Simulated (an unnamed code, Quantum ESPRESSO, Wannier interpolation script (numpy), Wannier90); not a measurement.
# Spin Hall response of SbAs

Wanted: a Wannier model of SbAs with spin–orbit coupling and its spin Hall conductivity.

Method: PBE, plane waves, spinors with spin–orbit coupling; Wannier interpolation on the unnamed code's states.

## (1) Set-up

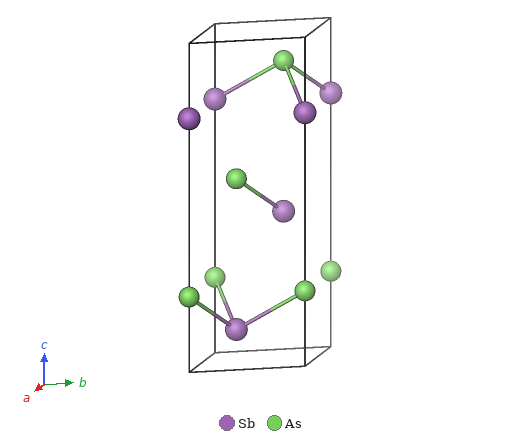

The starting structure, seen slightly off an axis (antimony purple, arsenic green). This picture shows the conventional cell, with its axes. Bonds to atoms that aren't drawn are left out. Some periodic images of atoms are drawn too.

The cell is taken from the Materials Project. The cell comes from a database of computed structures and need not be a phase that has been made.

## (2) Self-consistent run

A spin Hall current needs spin–orbit coupling here, so the states are spinors from the start. The run fixes the density and the energy scale for the windows of the Wannier step. A path through the zone is solved too, as a test for the model.

File input.yaml:

```yaml
crystal:
  lattice:
    - [2.0327141219, 1.1735880455, 3.7165943]
    - [-2.0327141219, 1.1735880455, 3.7165943]
    - [0.0, -2.3471760909, 3.7165943]
  atoms:
    - { symbol: Sb, position: [0.22909841, 0.22909841, 0.22909841] }
    - { symbol: As, position: [0.77089959, 0.77089959, 0.77089959] }
kpoints:
  mp_grid: { grid: [6, 6, 6] }
  band_path:
    path:
      - [0.0, 0.0, 0.0]
      - [-0.5, -0.5, -0.5]
      - [-0.2331403558, -0.7668596442, -0.5]
      - [0.2331403558, -0.5, -0.2331403558]
      - [0.0, -0.5, 0.0]
      - [0.0, 0.0, 0.0]
    npoints: 15
scf:
  occupations: { method: fermi_dirac, width: 0.05 }
  n_extra_bands: 8
  max_iter: 120
hamiltonian:
  xc: pbe
magnetization:
  noncollinear: true
  spin_orbit: true
output:
  write_bands: true
  eigenvalues: true
checkpoint:
  write: ck
basis:
  ecutwfc: "51.4 Ry"
```

Started as:

```console
dft run input.yaml --threads 2 --pin off --max-ram 6144MiB --backend cpu --events-out ev --progress --plain --runs-dir out
```

Numbers of over 12 decimals in the logs are rounded to 6 here.

Output:

```text
scf.n_extra_bands = 8 over 30 filled bands (N_el = 30.0): the run solves 38 bands
Engine: dft, aarch64-unknown-linux-gnu
Pseudopotentials: kind: paw_fr
Pseudopotential: Sb, paw_fr, valence charge 15, recommended cutoff 420 eV (normal), Sb.paw#standard-fr
Pseudopotential: As, paw_fr, valence charge 15, recommended cutoff 420 eV (normal), As.paw#standard-fr
Functional definition: PBE
  parameter kappa = 0.804
  parameter beta = 0.066725
  exchange = pbe_x(kappa = kappa, mu = beta*pi^2/3)
  correlation = pbe_c(beta = beta)
non-collinear run that drives no moment, with spin-orbit: no starting moment large enough to seed its density (crystal.atoms[].spin), no starting occupations that ask for one, no magnetisation constraint and no magnetic field, so the semilocal B_xc is pinned to zero
Crystal: 2 atoms, lattice volume = 53.197 Å³
Basis set: ecut = 699.332627 eV, 2237 PW (Γ)
Bands: 38, of which v1, the nominal top of the filled ones, is band 30 counted from 1 (29 counted from 0)
Symmetry: 6 space group operations + 6 with time reversal
Magnetic group: BNS 160.66 (UNI 1296), of the structure as read, at distance tolerance 3.8e-5 Å
k-points: 32 of 216 (time reversal used)
Projection manifold: j_resolved (fully-relativistic pseudo-atomic orbitals)
Non-local potential: Sb, projectors of the file, l = 0: 2, l = 1: 4, l = 2: 4, l = 3: 4
Non-local potential: As, projectors of the file, l = 0: 2, l = 1: 4, l = 2: 6, l = 3: 2
PAW form: soft (Blöchl's): semilocal exchange-correlation on the pseudo side does not see the compensation charge
PAW one-centre angular grid: Sb, 590 points (default); XC on 96 Gauss nodes
PAW one-centre angular grid: As, 590 points (default); XC on 64 Gauss nodes
Initial density: superposition of atomic densities (chi_scale 0.1, normalization cell, long waves kept (reshape's long-wave potential 0.00 eV rms))
Initial wavefunctions: pseudopotential atomic-orbital guess
Functional: x = pbe(κ = 0.804, μ = 0.219515), c = pbe(β = 0.066725)
SCF iter   1: F=—  HF=-11343.222279 eV  |F-HF|=—  |Δ(HF+E_count)|=         —  Δρ=1.93e-2  dr2=1.54e-1  dr2_m=0.00e0 (ungated)  ethr=3.10e-3  |M|=0.00e0 ∫|m|=0.00e0 μB  |m|>n=0.0e0 m-floor=0.0e0 τ_xc=0.0e0  β_m=0.30  ⟨swp⟩=10.2  Hψ=6663  notcnv=0
preconditioner: auto → Kerker (q_TF=auto, 2.480 Å⁻¹)  [metal: Δε(μ)=0.029 eV  Ē_g=9.266 eV  σ=0.050 eV  W_gap=0.14  n_scr=14 (ndim 8)  ℏωp=16.1 eV  f_vac=0.000  D(μ)=0.32/eV (n_scr^D=0)]
spin=Noncollinear: Kerker preconditioning applied to the charge; magnetization (m_x, m_y, m_z) channels mix plain (no charge-response kernel on spin).
SCF iter   2: F=—  HF=-11343.218246 eV  |F-HF|=—  |Δ(HF+E_count)|=   4.03e-3  Δρ=1.51e-2  dr2=9.89e-2  dr2_m=0.00e0 (ungated)  ethr=5.13e-4  |M|=0.00e0 ∫|m|=0.00e0 μB  |m|>n=0.0e0 m-floor=0.0e0 τ_xc=0.0e0  β_m=0.59  ⟨swp⟩=1.2  Hψ=1478  notcnv=0  defer=11
SCF iter   3: F=—  HF=-11343.212609 eV  |F-HF|=—  |Δ(HF+E_count)|=   5.64e-3  Δρ=2.42e-3  dr2=3.66e-3  dr2_m=0.00e0 (ungated)  ethr=3.30e-4  |M|=0.00e0 ∫|m|=0.00e0 μB  |m|>n=0.0e0 m-floor=0.0e0 τ_xc=0.0e0  β_m=0.63  ⟨swp⟩=2.0  Hψ=1332  notcnv=0  defer=18
SCF iter   4: F=—  HF=-11343.212890 eV  |F-HF|=—  |Δ(HF+E_count)|=   2.81e-4  Δρ=1.23e-3  dr2=1.20e-3  dr2_m=0.00e0 (ungated)  ethr=1.22e-5  |M|=0.00e0 ∫|m|=0.00e0 μB  |m|>n=0.0e0 m-floor=0.0e0 τ_xc=0.0e0  β_m=0.82  ⟨swp⟩=2.6  Hψ=2117  notcnv=0  defer=27
SCF iter   5: F=—  HF=-11343.213322 eV  |F-HF|=—  |Δ(HF+E_count)|=   4.32e-4  Δρ=4.83e-4  dr2=2.23e-4  dr2_m=0.00e0 (ungated)  ethr=3.99e-6  |M|=0.00e0 ∫|m|=0.00e0 μB  |m|>n=0.0e0 m-floor=0.0e0 τ_xc=0.0e0  β_m=0.75  ⟨swp⟩=3.0  Hψ=2109  notcnv=0  defer=27
SCF iter   6: F=—  HF=-11343.213329 eV  |F-HF|=—  |Δ(HF+E_count)|=   7.09e-6  Δρ=2.40e-4  dr2=4.13e-5  dr2_m=0.00e0 (ungated)  ethr=7.43e-7  |M|=0.00e0 ∫|m|=0.00e0 μB  |m|>n=0.0e0 m-floor=0.0e0 τ_xc=0.0e0  β_m=0.88  ⟨swp⟩=2.0  Hψ=2109  notcnv=0  defer=27
SCF iter   7: F=—  HF=-11343.213358 eV  |F-HF|=—  |Δ(HF+E_count)|=   2.86e-5  Δρ=6.05e-5  dr2=1.75e-6  dr2_m=0.00e0 (ungated)  ethr=1.38e-7  |M|=0.00e0 ∫|m|=0.00e0 μB  |m|>n=0.0e0 m-floor=0.0e0 τ_xc=0.0e0  β_m=0.92  ⟨swp⟩=2.0  Hψ=1469  notcnv=0  defer=27
SCF iter   8: F=-11343.213360 eV  HF=-11343.213360 eV  |F-HF|=1.01e-7  |Δ(HF+E_count)|=   2.07e-6  Δρ=1.25e-5  dr2=8.15e-8  dr2_m=0.00e0 (ungated)  ethr=3.33e-10  |M|=0.00e0 ∫|m|=0.00e0 μB  |m|>n=0.0e0 m-floor=0.0e0 τ_xc=0.0e0  ⟨swp⟩=6.8  Hψ=4698  notcnv=0
SCF 1 converged in 8 iterations: F = -11343.213360 eV  dr2 = 8.15e-8
  greatest PAW one-centre occupation: 0.999 electrons in one spin orbital (limit 2), on the As atom at site 1 (counted from 0), in its partial waves of l = 2
NSCF: frozen V_eff on 76 k-points
SCF converged after 8 iterations
Magnetization: |M| = 0.0000 μB,  M = (+0.0000, +0.0000, +0.0000) μB
Absolute magnetization: 0.0000 μB (∫|m|)
  site 0: m = (+0.0000, +0.0000, +0.0000) μB, |m| = 0.0000 μB  (R = 1.13 Å)
  site 1: m = (+0.0000, +0.0000, +0.0000) μB, |m| = 0.0000 μB  (R = 1.13 Å)
Free energy (F): -11343.213360 eV
Harris-Foulkes:  -11343.213360 eV  (|F-HF|=1.01e-7)
Internal energy: -11343.211036 eV  (E = F + TS)
E sigma→0 (E₀):  -11343.212198 eV
Entropy (-TS):   -0.002324 eV (-1.162 meV/atom)
Fermi energy:    9.844593 eV
--- Per-component energies (eV) ---
  E_band       = -414.449780
  E_kinetic    = 308.964707
  E_local      = -3353.529910  (includes V_loc(G=0)·N_el)
  E_nonlocal   = -307.946487
  E_hartree    = 1687.368622
  E_xc         = -217.639810
  E_vxc        = -175.269686  (∫ρ·V_xc dr)
  E_paw        = -6412.733443  (= ΣΔE_a)
  E_vpaw       = -261.406983  (= ΣTr[D̂ρ^β])
  E_aug_tail   = -0.000003  (compensation charges beyond the density's cutoff)
  E_ewald      = -3047.694711
  E_smearing   = -0.002324  (= −TS)
  E_closure    = 0.000000  (closes the sum)
  Σ components = -11343.213360   (vs F -11343.213360, Δ=0.00e0)
--- Band table (eV; the first three rows and the last of 32) ---
  k-point 0: bands = [... 26 lower, 8.0438, 8.0438, 8.2631, 8.2631, 11.6960, 11.6960, 12.6099, 12.6099, ... 4 higher]
  k-point 1: bands = [... 26 lower, 7.9422, 7.9810, 8.2974, 8.3650, 11.5703, 11.5718, 12.0629, 12.2183, ... 4 higher]
  k-point 2: bands = [... 26 lower, 7.7018, 7.7169, 8.8267, 8.9463, 10.4099, 10.5764, 11.0148, 11.0363, ... 4 higher]
  k-point 31: bands = [... 26 lower, 8.5663, 8.5663, 9.2810, 9.2810, 10.4215, 10.4215, 10.7881, 10.7881, ... 4 higher]
```

The job ended after 27 s (2 threads of Arm Neoverse V2, shared host; peak memory 0.7 GiB; 54 s of CPU time).

Reading the cycles: dr2 is the Hartree energy of the density residual (eV), the measure of convergence; HF is the Harris–Foulkes estimate of the energy, which meets the free energy F at convergence.

Numbers from this step:

```
Fermi energy : 9.845 eV
```

The run, held to time reversal, converged; its Fermi energy lies at 9.84 eV on this program's zero.

## (3) The Wannier set

The dense sums are done on a tight-binding model made from this coarse mesh. The frozen window covers the Fermi energy, where the model has to be best; the outer window reaches high to give the trial orbitals states to project on.

Trial orbitals: Sb 5s, Sb 5p, As 4s and As 4p (16 spinor functions). The windows are counted from the Fermi energy of the run before: outer to 11.0 eV above it, frozen to 0.8 eV.

input.yaml, the sections that differ from step 2:

```yaml
kpoints:
  mp_grid: { grid: [6, 6, 6] }
checkpoint:
  read: ck
output:
  wannier:
    kmesh: [4, 4, 4]
    projections:
      - { species: Sb, l: s, shell: 5 }
      - { species: Sb, l: p, shell: 5 }
      - { species: As, l: s, shell: 4 }
      - { species: As, l: p, shell: 4 }
    seedname: w
    disentanglement: { window: [-3.82, 20.87], frozen_window: [-3.82, 10.68] }
# crystal, scf, hamiltonian, magnetization, basis: as in step 2
```

Output:

```text
[...]
Crystal: 2 atoms, lattice volume = 53.197 Å³
Basis set: ecut = 699.332627 eV, 2237 PW (Γ)
Bands: 38, of which v1, the nominal top of the filled ones, is band 30 counted from 1 (29 counted from 0)
Symmetry: 6 space group operations + 6 with time reversal
[...]
k-points: 32 of 216 (time reversal used)
Projection manifold: j_resolved (fully-relativistic pseudo-atomic orbitals)
[...]
Stability of the state it starts from, as read at its close in the noncollinear treatment: not read negative (Ritz values of 1 − χ₀K, real part plus size of imaginary part, from 1.0 to 1.1, by its mixing steps under the symmetry group of the SCF that read it)
[...]
iter 1 solved again at ethr=6.07e-7 eV; its pass at ethr=3.10e-3 eV (dr2=1.82e-4 eV) is discarded
SCF iter   1: F=—  HF=-11343.213361 eV  |F-HF|=—  |Δ(HF+E_count)|=         —  Δρ=1.24e-5  dr2=7.92e-8  dr2_m=0.00e0 (ungated)  ethr=6.07e-7  |M|=0.00e0 ∫|m|=0.00e0 μB  |m|>n=0.0e0 m-floor=0.0e0 τ_xc=0.0e0  β_m=0.30  ⟨swp⟩=2.8  Hψ=9480  notcnv=0
eigensolver tolerance schedule: the retry pair's looser diagonalisation over-reported the residual by 2300.57 of it (diagonalisation noise at 0.82 of the residual, at the tolerance the schedule requests for it); recorded, not acted on — ethr = c·dr2/N_el stays at c = 1.0e-1
[...]
SCF iter   2: F=—  HF=-11343.213360 eV  |F-HF|=—  |Δ(HF+E_count)|=   1.18e-6  Δρ=1.03e-5  dr2=5.93e-8  dr2_m=0.00e0 (ungated)  ethr=2.64e-10  |M|=0.00e0 ∫|m|=0.00e0 μB  |m|>n=0.0e0 m-floor=0.0e0 τ_xc=0.0e0  β_m=0.65  ⟨swp⟩=6.3  Hψ=4142  notcnv=0
SCF iter   3: F=-11343.213360 eV  HF=-11343.213360 eV  |F-HF|=9.59e-10  |Δ(HF+E_count)|=   7.77e-8  Δρ=3.76e-6  dr2=1.14e-8  dr2_m=0.00e0 (ungated)  ethr=1.98e-10  |M|=0.00e0 ∫|m|=0.00e0 μB  |m|>n=0.0e0 m-floor=0.0e0 τ_xc=0.0e0  ⟨swp⟩=1.0  Hψ=2883  notcnv=0
SCF 1 converged in 3 iterations: F = -11343.213360 eV  dr2 = 1.14e-8
[...]
NSCF: frozen V_eff on 15 k-points
the Wannier pass solved 15 of the 64 points of its mesh, and has the states at the others by symmetry: states obtained by the crystal's operations at points that were solved too leave a residual of 3.70e-13 eV (read by the count's bands and the next), within 5.56e-6 eV
[...]
SCF converged after 3 iterations
Magnetization: |M| = 0.0000 μB,  M = (+0.0000, +0.0000, +0.0000) μB
Absolute magnetization: 0.0000 μB (∫|m|)
  site 0: m = (+0.0000, +0.0000, +0.0000) μB, |m| = 0.0000 μB  (R = 1.13 Å)
  site 1: m = (+0.0000, +0.0000, +0.0000) μB, |m| = 0.0000 μB  (R = 1.13 Å)
Free energy (F): -11343.213360 eV
[...]
Internal energy: -11343.211036 eV  (E = F + TS)
E sigma→0 (E₀):  -11343.212198 eV
Entropy (-TS):   -0.002324 eV (-1.162 meV/atom)
Fermi energy:    9.844582 eV
[...]
--- Band table (eV; the first three rows and the last of 32) ---
  k-point 0: bands = [... 26 lower, 8.0438, 8.0438, 8.2630, 8.2630, 11.6960, 11.6960, 12.6099, 12.6099, ... 4 higher]
  k-point 1: bands = [... 26 lower, 7.9421, 7.9810, 8.2974, 8.3650, 11.5703, 11.5718, 12.0629, 12.2183, ... 4 higher]
  k-point 2: bands = [... 26 lower, 7.7018, 7.7169, 8.8267, 8.9463, 10.4100, 10.5764, 11.0148, 11.0363, ... 4 higher]
  k-point 31: bands = [... 26 lower, 8.5662, 8.5662, 9.2810, 9.2810, 10.4215, 10.4215, 10.7881, 10.7881, ... 4 higher]
```

The job ended after 38 s (2 threads; peak memory 0.75 GiB).

The run wrote the overlaps, projections and energies for the next step.

(Continued in part 2 of 2.)

[Logs and program files are shortened in this print: banners, set-up blocks, solver, clock and traceback lines can be left out without a mark of their own.]

[Logs are printed without paths, hosts, clocks, repeated set-up lines and the standing remarks that a program may print on its own settings, such as how far it seeks lower states.]

[Hosts, paths, dates, database ids (printed as entryN), source tags and the programs' standing remarks are cut or masked in the printed files.]

[Where a cell is said to come from a database of computed structures, the database is the Materials Project.]

[Lattice constants of own cells that a recipe calls measured were typed without a cited source.]

[This study's Quantum ESPRESSO runs used version 7.5.]
